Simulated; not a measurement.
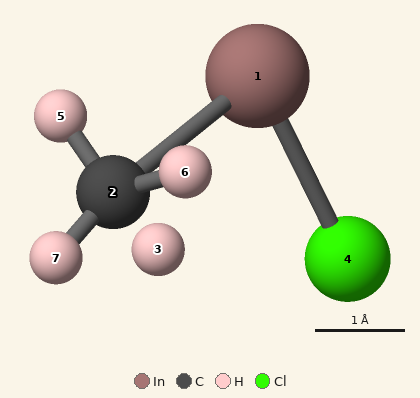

Fig. 1: The starting structure (ball-and-stick view, seen at a tilt; atoms are numbered from 1 in the order of the input). Sticks mark near contacts. Bond lengths as drawn: Cl–In 2.47 Å, C–H 1.08 to 1.09 Å and C–In 2.55 Å.

## Run report: CH$_{4}$ClIn, geometry relaxation

The run: geometry relaxation of CH$_{4}$ClIn. Method and program: RKS PBE0-D4/def2-SVP.

The input holds or restrains some coordinates. Figures and captions count atoms from 1; the log counts them from 0 in places.

## Input
```yaml
crystal:
  periodic: [false, false, false]
  atoms:
    - {symbol: In, position_ang: [1.389600, -1.207300, 0.143800]}
    - {symbol: C, position_ang: [-0.204800, 0.686300, -0.456000]}
    - {symbol: H, position_ang: [-0.751200, -0.409600, 0.178600]}
    - {symbol: Cl, position_ang: [-0.096700, -2.008500, 1.941900]}
    - {symbol: H, position_ang: [0.203900, 0.427000, -1.423000]}
    - {symbol: H, position_ang: [0.508500, 1.153400, 0.210700]}
    - {symbol: H, position_ang: [-1.049200, 1.358800, -0.596100]}
basis:
  gaussian: {orbitals: def2-SVP}
hamiltonian: {xc: pbe0, dispersion: d4}
relax: {f_tol: 0.08, max_steps: 120, escape_saddle: false, constraints: [{distance: [1, 2]}, {distance: [0, 1]}, {distance: [0, 2]}]}
```

Launch command:
```bash
dft run in.yaml --threads 2 --pin off --events-out ev --progress --plain --max-ram 4352MiB
```

## Output
```
Functional definition: PBE0
  name "PBE0"
  cite "Adamo & Barone, J. Chem. Phys. 110, 6158 (1999) doi:10.1063/1.478522"
  cite "Perdew, Burke & Ernzerhof, Phys. Rev. Lett. 77, 3865 (1996) doi:10.1103/PhysRevLett.77.3865"
  parent pbe
  parameter a = 0.25
  parameter kappa = 0.804
  parameter beta = 0.06672455060314922
  exchange = (1 - a)*pbe_x(kappa = kappa, mu = beta*pi^2/3) + a*exact_x
  correlation = pbe_c(beta = beta)
922 factors; integrals over basis functions are off by at most 4.0e-4 eV
mean field evaluation 1: about -18785.5344 eV, gradient 3.8e1 eV
mean field evaluation 2: about -18784.1702 eV, gradient 4.3e1 eV
mean field evaluation 4: about -18789.3442 eV, gradient 7.2e-1 eV
mean field evaluation 8: about -18789.3644 eV, gradient 3.3e-2 eV
mean field -18789.36443222 eV, -690.4964069956 hartree, gradient 4.7e-5 eV, S^2 0.000000; 0 other end points of the search recorded, 0 dependent functions left out
the calculation of the forces begins
reference -18789.36446101 eV, -690.4964080534 hartree; 24, 24 occupied and 54, 54 virtual orbitals, 922 factors
relax step   1: F+E_penalty+E_count = -18789.48111989 eV  Δ(F+E_penalty+E_count) = +0.000e0 eV  max|allowed force component| = 4.798e-1 eV/Å  Δτ_max = 0.0000 Å  (24 SCF iters, accepted)
  distance C 1 - H 2 held at 1.379227 Å   reaction = +4.5065e0 eV/Å
  distance In 0 - C 1 held at 2.547075 Å   reaction = -1.4110e0 eV/Å
  distance In 0 - H 2 held at 2.284855 Å   reaction = -3.3554e-1 eV/Å
these checks for a lower state are left out or cut short: starts, cluster_reference, orbital_swaps, neighbouring_geometries, increment
922 factors; integrals over basis functions are off by at most 3.9e-4 eV
mean field evaluation 16: about -18789.3763 eV, gradient 5.6e-2 eV
mean field -18789.39527619 eV, -690.4975404904 hartree, gradient 1.1e-5 eV, S^2 0.000000; 0 other end points of the search recorded, 0 dependent functions left out
the calculation of the forces begins
reference -18789.39530483 eV, -690.4975415429 hartree; 24, 24 occupied and 54, 54 virtual orbitals, 922 factors
relax step   2: F+E_penalty+E_count = -18789.51257080 eV  Δ(F+E_penalty+E_count) = -3.145e-2 eV  max|allowed force component| = 1.221e-1 eV/Å  Δτ_max = 0.0885 Å  (27 SCF iters, accepted)
  distance C 1 - H 2 held at 1.379227 Å   reaction = +4.2278e0 eV/Å
  distance In 0 - C 1 held at 2.547075 Å   reaction = -1.4885e0 eV/Å
  distance In 0 - H 2 held at 2.284855 Å   reaction = -1.2112e-1 eV/Å
these checks for a lower state are left out or cut short: starts, cluster_reference, orbital_swaps, neighbouring_geometries, increment
922 factors; integrals over basis functions are off by at most 3.8e-4 eV
mean field -18789.40501602 eV, -690.4978984227 hartree, gradient 1.5e-5 eV, S^2 0.000000; 0 other end points of the search recorded, 0 dependent functions left out
the calculation of the forces begins
reference -18789.40504462 eV, -690.4978994735 hartree; 24, 24 occupied and 54, 54 virtual orbitals, 922 factors
relax step   3: F+E_penalty+E_count = -18789.52205593 eV  Δ(F+E_penalty+E_count) = -9.485e-3 eV  max|allowed force component| = 4.876e-1 eV/Å  Δτ_max = 0.1970 Å  (28 SCF iters, accepted)
  distance C 1 - H 2 held at 1.379227 Å   reaction = +3.7801e0 eV/Å
  distance In 0 - C 1 held at 2.547075 Å   reaction = -1.4676e0 eV/Å
  distance In 0 - H 2 held at 2.284855 Å   reaction = +2.6240e-2 eV/Å
these checks for a lower state are left out or cut short: starts, cluster_reference, orbital_swaps, neighbouring_geometries, increment
922 factors; integrals over basis functions are off by at most 3.7e-4 eV
mean field evaluation 32: about -18789.4207 eV, gradient 4.0e-5 eV
mean field -18789.42065072 eV, -690.4984729873 hartree, gradient 2.4e-5 eV, S^2 0.000000; 0 other end points of the search recorded, 0 dependent functions left out
the calculation of the forces begins
reference -18789.42067927 eV, -690.4984740364 hartree; 24, 24 occupied and 54, 54 virtual orbitals, 922 factors
relax step   4: F+E_penalty+E_count = -18789.53829570 eV  Δ(F+E_penalty+E_count) = -1.624e-2 eV  max|allowed force component| = 1.408e-1 eV/Å  Δτ_max = 0.0659 Å  (28 SCF iters, accepted)
  distance C 1 - H 2 held at 1.379227 Å   reaction = +3.9461e0 eV/Å
  distance In 0 - C 1 held at 2.547075 Å   reaction = -1.4281e0 eV/Å
  distance In 0 - H 2 held at 2.284855 Å   reaction = -8.0234e-2 eV/Å
these checks for a lower state are left out or cut short: starts, cluster_reference, orbital_swaps, neighbouring_geometries, increment
922 factors; integrals over basis functions are off by at most 3.7e-4 eV
mean field -18789.42412824 eV, -690.4986007838 hartree, gradient 2.4e-5 eV, S^2 0.000000; 0 other end points of the search recorded, 0 dependent functions left out
the calculation of the forces begins
reference -18789.42415681 eV, -690.4986018337 hartree; 24, 24 occupied and 54, 54 virtual orbitals, 922 factors
relax step   5: F+E_penalty+E_count = -18789.54139493 eV  Δ(F+E_penalty+E_count) = -3.099e-3 eV  max|allowed force component| = 1.246e-2 eV/Å  Δτ_max = 0.0439 Å  (28 SCF iters, accepted)
  distance C 1 - H 2 held at 1.379227 Å   reaction = +4.0380e0 eV/Å
  distance In 0 - C 1 held at 2.547075 Å   reaction = -1.4666e0 eV/Å
  distance In 0 - H 2 held at 2.284855 Å   reaction = -6.7976e-2 eV/Å
```

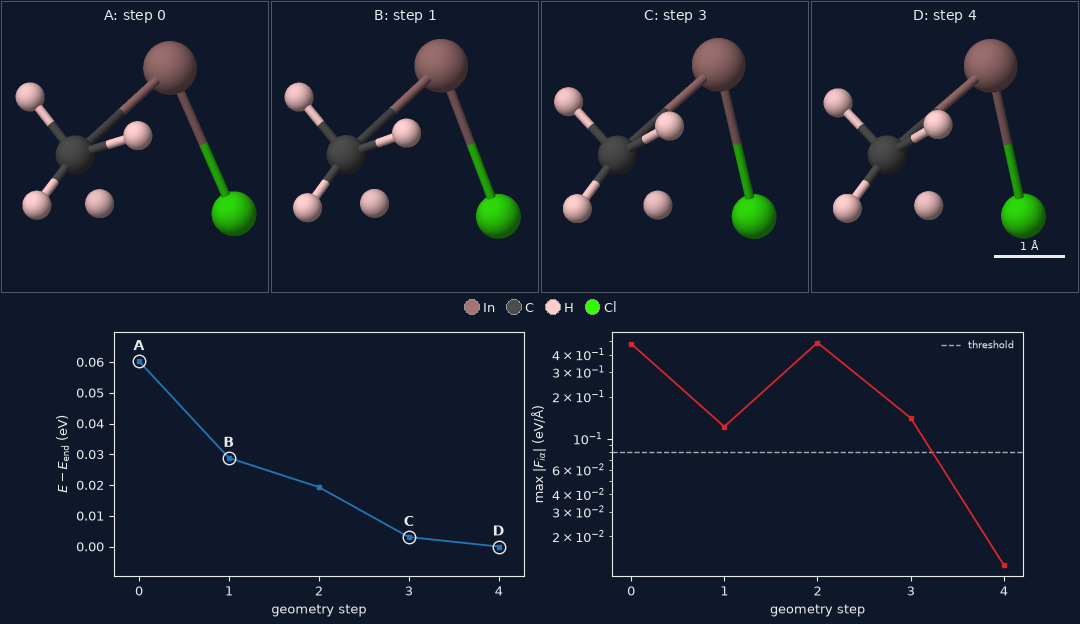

Fig. 2: Frames of the restrained relaxation (ball-and-stick view, seen at a tilt) above the curves, on which the letters mark them (the first geometry is step 0 here and step 1 in the log).

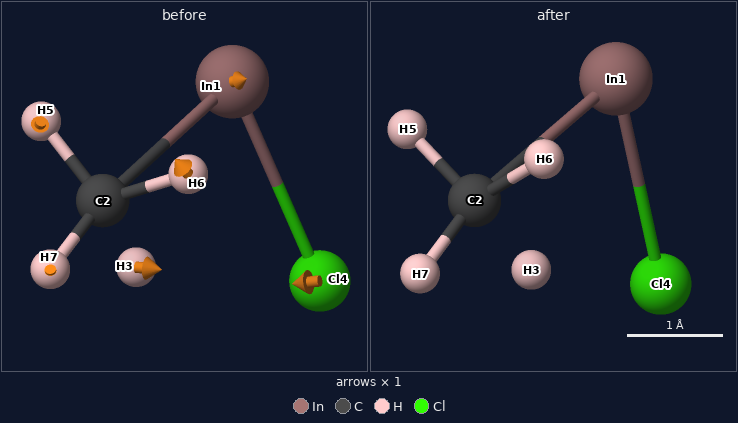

Fig. 3: Before (left) and after (right) the restrained relaxation, at one scale (ball-and-stick view, seen at a tilt). The orange arrows give the displacements, at true length. After 4 geometry steps the energy has fallen by 0.060 eV. Largest force component: 0.48 eV/Å at the start, 0.012 eV/Å at the end. Cl4 moves most after the best rigid fit: 0.33 Å. Largest moves by element: Cl 0.33 Å, H 0.30 Å, In 0.20 Å, C 0.03 Å. Distances before and after: In1–Cl4 2.467 → 2.505 Å, C2–H5 1.081 → 1.099 Å, C2–H7 1.089 → 1.102 Å. Among the angles that change: C2–In1–Cl4 92.1° → 88.6°, In1–C2–H6 76.3° → 79.2°. (Atoms are counted from 1 in the order of the input.)

```
922 factors; integrals over basis functions are off by at most 3.7e-4 eV
mean field -18789.42412824 eV, -690.4986007838 hartree, gradient 2.4e-5 eV, S^2 0.000000; 1 other end points of the search recorded, 0 dependent functions left out
the calculation of the forces begins
reference -18789.42415681 eV, -690.4986018337 hartree; 24, 24 occupied and 54, 54 virtual orbitals, 922 factors
Total energy: -18789.54142350 eV, -690.5029113050 hartree
Atom 0 at     1.495690    -1.105763     0.259134 Å, force     1.040667    -1.036851     0.383682 eV/Å
Atom 1 at    -0.190307     0.675102    -0.428999 Å, force    -2.282519    -1.832555     2.139925 eV/Å
Atom 2 at    -0.635645    -0.301774     0.436827 Å, force     1.242761     2.883083    -2.526394 eV/Å
Atom 3 at    -0.278505    -2.140979     1.693662 Å, force    -0.008697    -0.006249     0.003381 eV/Å
Atom 4 at     0.098175     0.273923    -1.410334 Å, force     0.001486    -0.005808     0.001975 eV/Å
Atom 5 at     0.599038     1.299165     0.012593 Å, force     0.005291    -0.004588    -0.000087 eV/Å
Atom 6 at    -1.088347     1.300426    -0.562985 Å, force     0.001010     0.002968    -0.002481 eV/Å
Dipole moment:     0.254931     0.563417    -0.514123 e Å
```

## Trajectory as extended XYZ (Å, eV, eV/Å), 5 frames, from step=1 to step=5
```
7
Properties=species:S:1:pos:R:3:forces:R:3 step=1 energy=-18789.48112
In    1.3896   -1.2073    0.1438    1.2902  -1.1666   0.2626
C    -0.2048    0.6863   -0.4560   -2.8866  -2.7752   1.7353
H    -0.7512   -0.4096    0.1786    1.4813   3.4649  -1.8594
Cl   -0.0967   -2.0085    1.9419   -0.1523  -0.0411   0.0624
H     0.2039    0.4270   -1.4230    0.2360  -0.0569  -0.4798
H     0.5085    1.1534    0.2107    0.4219   0.3102   0.2868
H    -1.0492    1.3588   -0.5961   -0.3906   0.2646  -0.0079
7
Properties=species:S:1:pos:R:3:forces:R:3 step=2 energy=-18789.51257
In    1.4258   -1.2006    0.1437    1.0999  -1.1123   0.3635
C    -0.1951    0.6734   -0.4463   -2.6060  -2.2810   1.7735
H    -0.7138   -0.4048    0.2397    1.4943   3.3025  -1.9759
Cl   -0.1667   -1.9983    1.8888   -0.0412  -0.0275  -0.0341
H     0.1927    0.4142   -1.4350    0.0422  -0.0106  -0.1221
H     0.5368    1.2013    0.1782    0.0557   0.0384   0.0040
H    -1.0797    1.3150   -0.5691   -0.0450   0.0905  -0.0090
7
Properties=species:S:1:pos:R:3:forces:R:3 step=3 energy=-18789.52206
In    1.4925   -1.1226    0.2324    0.8818  -1.1112   0.4853
C    -0.1944    0.6625   -0.4422   -1.8979  -1.4132   2.0764
H    -0.6477   -0.3386    0.3912    1.2642   2.8726  -2.4758
Cl   -0.2709   -2.1078    1.7624    0.1314   0.1025  -0.1544
H     0.1183    0.3333   -1.4550   -0.1035   0.0029   0.3912
H     0.5989    1.2730    0.0626   -0.4876  -0.3290  -0.3494
H    -1.0966    1.3003   -0.5516    0.2117  -0.1246   0.0268
7
Properties=species:S:1:pos:R:3:forces:R:3 step=4 energy=-18789.53830
In    1.4934   -1.1243    0.2288    1.0398  -1.0077   0.3604
C    -0.1918    0.6701   -0.4255   -2.1425  -1.7559   2.0522
H    -0.6376   -0.3228    0.4217    1.2367   2.9450  -2.4469
Cl   -0.2768   -2.0993    1.7075   -0.0255  -0.0589   0.0374
H     0.1178    0.2845   -1.4108   -0.0471   0.0733   0.0963
H     0.5890    1.2985    0.0414   -0.1316  -0.1408  -0.0983
H    -1.0938    1.2934   -0.5632    0.0703  -0.0549  -0.0010
7
Properties=species:S:1:pos:R:3:forces:R:3 step=5 energy=-18789.54140
In    1.4957   -1.1058    0.2591    1.0407  -1.0369   0.3837
C    -0.1903    0.6751   -0.4290   -2.2825  -1.8326   2.1399
H    -0.6356   -0.3018    0.4368    1.2428   2.8831  -2.5264
Cl   -0.2785   -2.1410    1.6937   -0.0087  -0.0062   0.0034
H     0.0982    0.2739   -1.4103    0.0015  -0.0058   0.0020
H     0.5990    1.2992    0.0126    0.0053  -0.0046  -0.0001
H    -1.0883    1.3004   -0.5630    0.0010   0.0030  -0.0025
```

## Results in brief

| quantity | value |
| --- | --- |
| outcome | converged under the restraints of the input |
| total energy | −18789.5414 eV |
| mean-field energy | −18789.4242 eV |
| dispersion energy | −0.1173 eV |
| SCF solution under orbital rotations | stable |
| largest force (length of the vector) at the end, held atoms and coordinates included | 4.030 eV/Å |
| dipole moment | 3.86 D |
| hardware | 2 threads of Arm Neoverse V1, 23 GiB of memory available, shared host |
| wall time | 12 s (CPU time 21 s) |
| peak memory | 0.17 GiB |
